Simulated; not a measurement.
## C$_{5}$H$_{12}$S: molecular dynamics (part 1 of 3)

System: C$_{5}$H$_{12}$S.
Method: UKS r2SCAN/def2-SVP.

The geometry comes from this level: PBE0-D4/def2-TZVP.

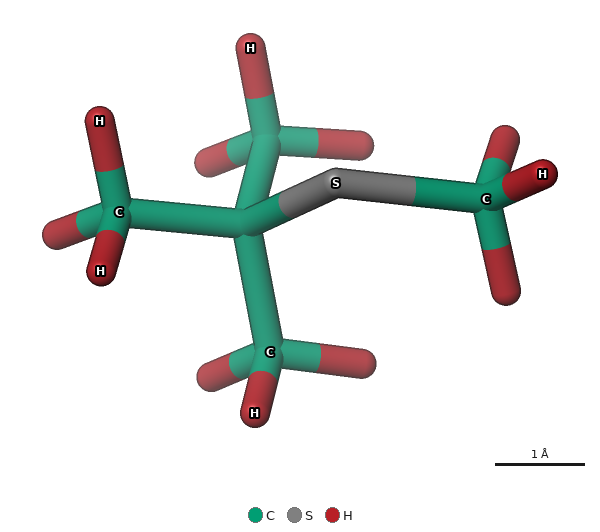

Fig. 1: The structure as given in the input (stick view, seen at a tilt). Bond lengths as drawn: C–C 1.52 Å, C–H 1.09 Å and C–S 1.80 to 1.83 Å.

## Input file
```yaml
crystal:
  periodic: [false, false, false]
  atoms:
    - {symbol: C, position_ang: [-1.429606, -1.550519, -1.180340]}
    - {symbol: S, position_ang: [-1.301421, 0.230683, -0.995013]}
    - {symbol: C, position_ang: [0.132482, 0.436624, 0.128392]}
    - {symbol: C, position_ang: [1.397880, -0.135522, -0.493321]}
    - {symbol: C, position_ang: [0.265025, 1.946706, 0.285457]}
    - {symbol: C, position_ang: [-0.139701, -0.205624, 1.480736]}
    - {symbol: H, position_ang: [-0.544746, -1.979616, -1.652255]}
    - {symbol: H, position_ang: [-1.624677, -2.049766, -0.230292]}
    - {symbol: H, position_ang: [-2.283701, -1.721351, -1.837012]}
    - {symbol: H, position_ang: [1.328770, -1.217077, -0.627621]}
    - {symbol: H, position_ang: [1.595970, 0.319585, -1.465374]}
    - {symbol: H, position_ang: [2.253870, 0.057827, 0.161262]}
    - {symbol: H, position_ang: [0.451404, 2.428179, -0.677229]}
    - {symbol: H, position_ang: [1.102636, 2.175282, 0.950284]}
    - {symbol: H, position_ang: [-0.640842, 2.379073, 0.716593]}
    - {symbol: H, position_ang: [-1.045986, 0.202480, 1.931615]}
    - {symbol: H, position_ang: [0.699807, -0.017320, 2.157813]}
    - {symbol: H, position_ang: [-0.254467, -1.288443, 1.397906]}
basis:
  gaussian: {orbitals: def2-SVP}
magnetization: {spin_polarized: true, initial_magnetization: 0}
hamiltonian: {xc: {name: r2SCAN}}
md: {timestep: 0.5 fs, n_steps: 30, ensemble: nve, temperature: 500, initial_velocities: maxwell_boltzmann, seed: 575}
```

Machine: 2 CPU threads, shared host.

Run as:
```bash
dft run in.yaml --threads 2 --pin off --events-out ev --progress --plain --max-ram 32768MiB --backend cpu
```

## Output
```
Functional definition: r2SCAN
  name "r2SCAN"
  cite "Furness, Kaplan, Ning, Perdew & Sun, J. Phys. Chem. Lett. 11, 8208 (2020) doi:10.1021/acs.jpclett.0c02405"
  cite "Furness, Kaplan, Ning, Perdew & Sun, J. Phys. Chem. Lett. 11, 9248 (2020) doi:10.1021/acs.jpclett.0c03077"
  parent r2scan
  parameter k0 = 0.174
  parameter k1 = 0.065
  parameter a1 = 4.9479
  exchange = r2scan_x(k0 = k0, k1 = k1, a1 = a1)
  correlation = r2scan_c
1691 factors; their error is unknown
mean field evaluation 1: about -16190.9150 eV, gradient 5.3e1 eV
mean field evaluation 2: about -16177.5954 eV, gradient 7.2e1 eV
mean field evaluation 4: about -16205.1204 eV, gradient 4.0e0 eV
mean field evaluation 8: about -16205.1958 eV, gradient 7.4e-2 eV
mean field evaluation 16: about -16205.1195 eV, gradient 8.2e-5 eV
mean field -16205.11950541 eV, -595.5271575993 hartree, gradient 5.7e-6 eV, S^2 0.000000; 0 other end points of the search recorded, 0 dependent functions left out
the calculation of the forces begins
reference -16205.11951786 eV, -595.5271580569 hartree; 29, 29 occupied and 119, 119 virtual orbitals, 1691 factors
md step     0: t =     0.00 fs  T =   500.0 K  F+E_penalty+E_count = -16205.11950541 eV  E_kin = 1.034080 eV  conserved = -16204.08542542 eV  (33 SCF iters)
these checks for a lower state are left out or cut short: starts, cluster_reference, orbital_swaps, neighbouring_geometries, increment
1691 factors; their error is unknown
mean field -16205.10824541 eV, -595.5267438020 hartree, gradient 9.9e-6 eV, S^2 0.000000; 0 other end points of the search recorded, 0 dependent functions left out
the calculation of the forces begins
reference -16205.10825788 eV, -595.5267442602 hartree; 29, 29 occupied and 119, 119 virtual orbitals, 1691 factors
md step     1: t =     0.50 fs  T =   494.7 K  F+E_penalty+E_count = -16205.10824541 eV  E_kin = 1.023188 eV  conserved = -16204.08505707 eV  (35 SCF iters)
[... from here on the SCF iterations and repeated set-up lines of each step are left out, up to the last step ...]
md step     2: t =     1.00 fs  T =   462.4 K  F+E_penalty+E_count = -16205.04000883 eV  E_kin = 0.956221 eV  conserved = -16204.08378823 eV  (35 SCF iters)
md step     3: t =     1.50 fs  T =   411.8 K  F+E_penalty+E_count = -16204.93375908 eV  E_kin = 0.851605 eV  conserved = -16204.08215434 eV  (34 SCF iters)
md step     4: t =     2.00 fs  T =   354.9 K  F+E_penalty+E_count = -16204.81465683 eV  E_kin = 0.734015 eV  conserved = -16204.08064164 eV  (35 SCF iters)
md step     5: t =     2.50 fs  T =   303.1 K  F+E_penalty+E_count = -16204.70642878 eV  E_kin = 0.626867 eV  conserved = -16204.07956226 eV  (35 SCF iters)
md step     6: t =     3.00 fs  T =   264.6 K  F+E_penalty+E_count = -16204.62628168 eV  E_kin = 0.547249 eV  conserved = -16204.07903235 eV  (35 SCF iters)
md step     7: t =     3.50 fs  T =   243.6 K  F+E_penalty+E_count = -16204.58282090 eV  E_kin = 0.503794 eV  conserved = -16204.07902703 eV  (35 SCF iters)
md step     8: t =     4.00 fs  T =   240.2 K  F+E_penalty+E_count = -16204.57623440 eV  E_kin = 0.496772 eV  conserved = -16204.07946229 eV  (35 SCF iters)
md step     9: t =     4.50 fs  T =   251.1 K  F+E_penalty+E_count = -16204.59955928 eV  E_kin = 0.519311 eV  conserved = -16204.08024780 eV  (35 SCF iters)
md step    10: t =     5.00 fs  T =   270.3 K  F+E_penalty+E_count = -16204.64024081 eV  E_kin = 0.558960 eV  conserved = -16204.08128111 eV  (35 SCF iters)
md step    11: t =     5.50 fs  T =   289.9 K  F+E_penalty+E_count = -16204.68202656 eV  E_kin = 0.599631 eV  conserved = -16204.08239570 eV  (36 SCF iters)
md step    12: t =     6.00 fs  T =   302.0 K  F+E_penalty+E_count = -16204.70788845 eV  E_kin = 0.624581 eV  conserved = -16204.08330779 eV  (35 SCF iters)
md step    13: t =     6.50 fs  T =   300.3 K  F+E_penalty+E_count = -16204.70463046 eV  E_kin = 0.621001 eV  conserved = -16204.08362992 eV  (36 SCF iters)
md step    14: t =     7.00 fs  T =   283.2 K  F+E_penalty+E_count = -16204.66878938 eV  E_kin = 0.585770 eV  conserved = -16204.08301970 eV  (34 SCF iters)
md step    15: t =     7.50 fs  T =   256.3 K  F+E_penalty+E_count = -16204.61145343 eV  E_kin = 0.529996 eV  conserved = -16204.08145732 eV  (35 SCF iters)
md step    16: t =     8.00 fs  T =   231.3 K  F+E_penalty+E_count = -16204.55789316 eV  E_kin = 0.478402 eV  conserved = -16204.07949068 eV  (34 SCF iters)
md step    17: t =     8.50 fs  T =   222.7 K  F+E_penalty+E_count = -16204.53872886 eV  E_kin = 0.460595 eV  conserved = -16204.07813396 eV  (34 SCF iters)
md step    18: t =     9.00 fs  T =   240.0 K  F+E_penalty+E_count = -16204.57462341 eV  E_kin = 0.496358 eV  conserved = -16204.07826549 eV  (35 SCF iters)
md step    19: t =     9.50 fs  T =   282.1 K  F+E_penalty+E_count = -16204.66337458 eV  E_kin = 0.583423 eV  conserved = -16204.07995192 eV  (35 SCF iters)
md step    20: t =    10.00 fs  T =   336.9 K  F+E_penalty+E_count = -16204.77902093 eV  E_kin = 0.696663 eV  conserved = -16204.08235795 eV  (36 SCF iters)
md step    21: t =    10.50 fs  T =   386.7 K  F+E_penalty+E_count = -16204.88420302 eV  E_kin = 0.799856 eV  conserved = -16204.08434664 eV  (34 SCF iters)
md step    22: t =    11.00 fs  T =   416.8 K  F+E_penalty+E_count = -16204.94723834 eV  E_kin = 0.862056 eV  conserved = -16204.08518200 eV  (34 SCF iters)
md step    23: t =    11.50 fs  T =   420.1 K  F+E_penalty+E_count = -16204.95365621 eV  E_kin = 0.868870 eV  conserved = -16204.08478670 eV  (35 SCF iters)
md step    24: t =    12.00 fs  T =   398.6 K  F+E_penalty+E_count = -16204.90796390 eV  E_kin = 0.824393 eV  conserved = -16204.08357062 eV  (35 SCF iters)
md step    25: t =    12.50 fs  T =   360.6 K  F+E_penalty+E_count = -16204.82783613 eV  E_kin = 0.745735 eV  conserved = -16204.08210095 eV  (35 SCF iters)
md step    26: t =    13.00 fs  T =   316.6 K  F+E_penalty+E_count = -16204.73556459 eV  E_kin = 0.654731 eV  conserved = -16204.08083386 eV  (35 SCF iters)
md step    27: t =    13.50 fs  T =   276.0 K  F+E_penalty+E_count = -16204.65089604 eV  E_kin = 0.570898 eV  conserved = -16204.07999847 eV  (34 SCF iters)
md step    28: t =    14.00 fs  T =   245.4 K  F+E_penalty+E_count = -16204.58717864 eV  E_kin = 0.507555 eV  conserved = -16204.07962385 eV  (35 SCF iters)
md step    29: t =    14.50 fs  T =   227.7 K  F+E_penalty+E_count = -16204.55056658 eV  E_kin = 0.470922 eV  conserved = -16204.07964470 eV  (35 SCF iters)
these checks for a lower state are left out or cut short: starts, cluster_reference, orbital_swaps, neighbouring_geometries, increment
1691 factors; their error is unknown
mean field -16204.54081297 eV, -595.5058910443 hartree, gradient 1.3e-5 eV, S^2 0.000000; 0 other end points of the search recorded, 0 dependent functions left out
the calculation of the forces begins
reference -16204.54082562 eV, -595.5058915093 hartree; 29, 29 occupied and 119, 119 virtual orbitals, 1691 factors
1691 factors; their error is unknown
mean field evaluation 256: about -16204.6161 eV, gradient 1.1e0 eV
mean field -16204.54081297 eV, -595.5058910443 hartree, gradient 1.5e-5 eV, S^2 0.000000; 1 other end points of the search recorded, 0 dependent functions left out
the calculation of the forces begins
reference -16204.54082562 eV, -595.5058915093 hartree; 29, 29 occupied and 119, 119 virtual orbitals, 1691 factors
md step    30: t =    15.00 fs  T =   222.8 K  F+E_penalty+E_count = -16204.54081297 eV  E_kin = 0.460817 eV  conserved = -16204.07999583 eV  (35 SCF iters)
```

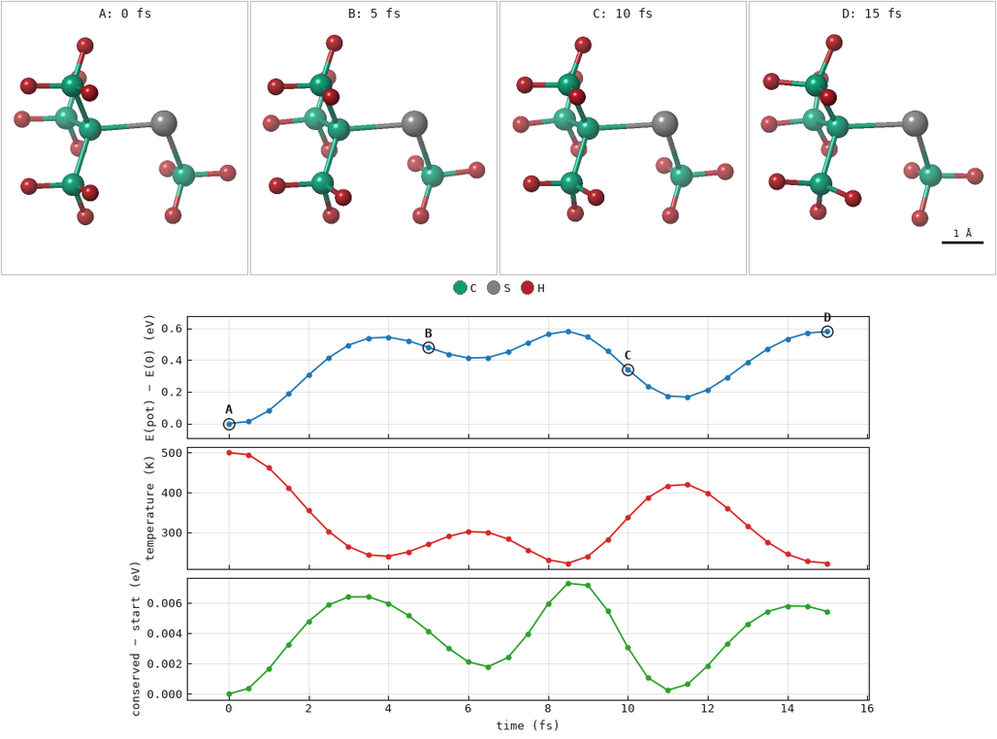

Fig. 2: Frames of the molecular dynamics (ball-and-stick, seen at a tilt) above the curves, on which the letters mark them. The trajectory kept here has 31 frames over 15 fs. The temperature starts at 500 K, ranges from 223 to 500 K and averages 303 K over the second half. The potential energy ends 0.579 eV above its first value. The conserved quantity stays within 0.0073 eV. After an unweighted best fit of the last frame on the first, the root-mean-square displacement is 0.22 Å, and H11 has moved furthest (0.45 Å).

```
Total energy: -16204.54082562 eV, -595.5058915093 hartree
Atom 0 at    -1.410996    -1.559109    -1.156887 Å, force     0.489232    -1.736275    -0.058307 eV/Å
Atom 1 at    -1.352081     0.220009    -1.051791 Å, force     0.604091     0.546548     0.775107 eV/Å
Atom 2 at     0.112507     0.484980     0.158218 Å, force     0.490210    -0.567422    -0.399621 eV/Å
Atom 3 at     1.388454    -0.127470    -0.484230 Å, force     0.729925     1.237335    -0.762115 eV/Å
Atom 4 at     0.352812     1.995970     0.339453 Å, force    -1.192702     1.088970    -0.415409 eV/Å
Atom 5 at    -0.116672    -0.252882     1.477481 Å, force    -0.381858    -0.150469     0.798816 eV/Å
Atom 6 at    -0.520804    -2.085412    -1.614413 Å, force    -0.375309     0.797549     0.136511 eV/Å
Atom 7 at    -1.545371    -2.093405    -0.179322 Å, force    -0.248544     0.542819    -0.414333 eV/Å
Atom 8 at    -2.258594    -1.830110    -1.816723 Å, force     0.038662     0.197861     0.247440 eV/Å
Atom 9 at     1.464412    -1.192201    -0.216584 Å, force     0.015140    -0.090523    -0.376009 eV/Å
Atom 10 at     1.316376     0.027746    -1.644577 Å, force     0.594505    -0.296317     1.969315 eV/Å
Atom 11 at     2.333860     0.386781    -0.009273 Å, force    -1.479183    -0.792250    -1.034936 eV/Å
Atom 12 at     0.729754     2.469073    -0.645050 Å, force    -0.097535    -0.675328     1.491179 eV/Å
Atom 13 at     1.040489     2.116938     1.226069 Å, force    -0.215095     0.163587    -0.962765 eV/Å
Atom 14 at    -0.600233     2.603982     0.581848 Å, force     1.061348    -1.026377    -0.164176 eV/Å
Atom 15 at    -0.952565     0.150992     2.072001 Å, force    -0.197040     0.085697    -0.221567 eV/Å
Atom 16 at     0.753957    -0.169349     2.166776 Å, force     0.041133     0.050257    -0.451170 eV/Å
Atom 17 at    -0.303831    -1.350374     1.362990 Å, force     0.123020     0.624339    -0.157958 eV/Å
Dipole moment:     0.196230    -0.200232     0.187110 e Å
```

## Trajectory as extended XYZ (Å, eV, eV/Å), 31 frames, from step=0 to step=30
```
18
Properties=species:S:1:pos:R:3:forces:R:3 step=0 time_fs=0.0 energy=-16205.11951 temperature=500.0
C    -1.4296   -1.5505   -1.1803    0.0101   0.0833   0.0117
S    -1.3014    0.2307   -0.9950   -0.3518   0.2885  -0.2593
C     0.1325    0.4366    0.1284    0.1627   0.0162   0.1271
C     1.3979   -0.1355   -0.4933   -0.0708   0.0402   0.0384
C     0.2650    1.9467    0.2855    0.0003  -0.0725  -0.0027
C    -0.1397   -0.2056    1.4807    0.0179   0.0456  -0.0759
H    -0.5447   -1.9796   -1.6523    0.2696  -0.1761  -0.1529
H    -1.6247   -2.0498   -0.2303   -0.0664  -0.1968   0.2895
H    -2.2837   -1.7214   -1.8370   -0.2386  -0.0630  -0.1846
H     1.3288   -1.2171   -0.6276   -0.0067  -0.3188  -0.0397
H     1.5960    0.3196   -1.4654    0.0628   0.1276  -0.2888
H     2.2539    0.0578    0.1613    0.2524   0.0454   0.1748
H     0.4514    2.4282   -0.6772    0.0481   0.1432  -0.2720
H     1.1026    2.1753    0.9503    0.2361   0.0735   0.1874
H    -0.6408    2.3791    0.7166   -0.2574   0.1292   0.1181
H    -1.0460    0.2025    1.9316   -0.2676   0.1126   0.1371
H     0.6998   -0.0173    2.1578    0.2303   0.0426   0.2029
H    -0.2545   -1.2884    1.3979   -0.0310  -0.3208  -0.0111
18
Properties=species:S:1:pos:R:3:forces:R:3 step=1 time_fs=0.5 energy=-16205.10824 temperature=494.7
C    -1.4284   -1.5517   -1.1799    0.2520   0.1214   0.0404
S    -1.3034    0.2295   -0.9971   -0.2793   0.3693  -0.2124
C     0.1346    0.4361    0.1289   -0.0302   0.1558   0.1451
C     1.3928   -0.1352   -0.4903    0.7488   0.7139  -0.3186
C     0.2664    1.9485    0.2874   -0.0790   0.2717  -0.0645
C    -0.1401   -0.2077    1.4823    0.2028  -0.1982  -0.3357
H    -0.5340   -1.9726   -1.6577    0.0244  -0.1570  -0.0098
H    -1.6316   -2.0359   -0.2228    0.0050  -0.2575   0.2254
H    -2.2847   -1.7133   -1.8291   -0.3221  -0.1349  -0.2998
H     1.3302   -1.2081   -0.6160   -0.0130  -0.6835  -0.0489
H     1.5986    0.3128   -1.4887   -0.1198  -0.1270   0.3493
H     2.2746    0.0759    0.1580   -0.2709  -0.0927  -0.1518
H     0.4822    2.4349   -0.6813   -0.1504  -0.0448   0.0788
H     1.1121    2.1766    0.9515    0.0540   0.0144   0.1487
H    -0.6520    2.3907    0.7230    0.1997  -0.0603  -0.1323
H    -1.0409    0.2029    1.9268   -0.4249   0.1734   0.2618
H     0.7086   -0.0194    2.1454    0.2221   0.0308   0.2893
H    -0.2541   -1.2966    1.3922   -0.0193  -0.0950   0.0349
18
Properties=species:S:1:pos:R:3:forces:R:3 step=2 time_fs=1.0 energy=-16205.04001 temperature=462.4
C    -1.4271   -1.5529   -1.1794    0.4555   0.1403   0.0734
S    -1.3054    0.2283   -0.9992   -0.2073   0.4474  -0.1668
C     0.1368    0.4357    0.1295   -0.2263   0.2964   0.1646
C     1.3879   -0.1348   -0.4873    1.4878   1.2740  -0.6533
C     0.2677    1.9503    0.2893   -0.0955   0.5832  -0.1264
C    -0.1404   -0.2099    1.4839    0.3806  -0.4215  -0.5551
H    -0.5232   -1.9659   -1.6632   -0.2181  -0.1392   0.1311
H    -1.6385   -2.0226   -0.2148    0.0805  -0.3033   0.1335
H    -2.2865   -1.7056   -1.8220   -0.3750  -0.1989  -0.3891
H     1.3315   -1.2007   -0.6045   -0.0121  -0.9969  -0.0513
H     1.6010    0.3057   -1.5112   -0.2810  -0.3238   0.8960
H     2.2948    0.0938    0.1544   -0.7378  -0.2271  -0.4174
H     0.5126    2.4415   -0.6852   -0.3541  -0.2204   0.4036
H     1.1217    2.1779    0.9531   -0.1315  -0.0430   0.1047
H    -0.6626    2.4021    0.7290    0.6029  -0.2303  -0.3516
H    -1.0369    0.2038    1.9227   -0.5474   0.2200   0.3682
H     0.7179   -0.0213    2.1336    0.1870   0.0136   0.3533
H    -0.2538   -1.3050    1.3865   -0.0082   0.1296   0.0825
18
Properties=species:S:1:pos:R:3:forces:R:3 step=3 time_fs=1.5 energy=-16204.93376 temperature=411.8
C    -1.4258   -1.5540   -1.1789    0.5946   0.1478   0.1065
S    -1.3074    0.2271   -1.0013   -0.1363   0.5221  -0.1223
C     0.1389    0.4353    0.1301   -0.4224   0.4352   0.1855
C     1.3833   -0.1341   -0.4845    2.1149   1.6670  -0.9573
C     0.2690    1.9523    0.2912   -0.0526   0.8372  -0.1810
C    -0.1407   -0.2121    1.4853    0.5355  -0.5973  -0.7231
H    -0.5129   -1.9596   -1.6684   -0.4394  -0.1288   0.2596
H    -1.6452   -2.0100   -0.2065    0.1577  -0.3371   0.0207
H    -2.2892   -1.6983   -1.8157   -0.3876  -0.2534  -0.4448
H     1.3329   -1.1957   -0.5931   -0.0033  -1.2156  -0.0433
H     1.6027    0.2979   -1.5316   -0.4155  -0.4603   1.3303
H     2.3131    0.1112    0.1498   -1.1247  -0.3487  -0.6121
H     0.5422    2.4476   -0.6882   -0.5521  -0.3712   0.6781
H     1.1310    2.1791    0.9549   -0.3083  -0.0958   0.0629
H    -0.6719    2.4130    0.7342    0.9322  -0.3710  -0.5307
H    -1.0341    0.2052    1.9194   -0.6178   0.2440   0.4475
H     0.7276   -0.0233    2.1227    0.1247  -0.0085   0.3950
H    -0.2534   -1.3130    1.3811    0.0004   0.3343   0.1288
```

The run behind this (18 atoms in its input) took 4.5 min of wall time on 2 threads of AMD EPYC 7R13. The machine was shared, so the time is rough. The program was a development build.
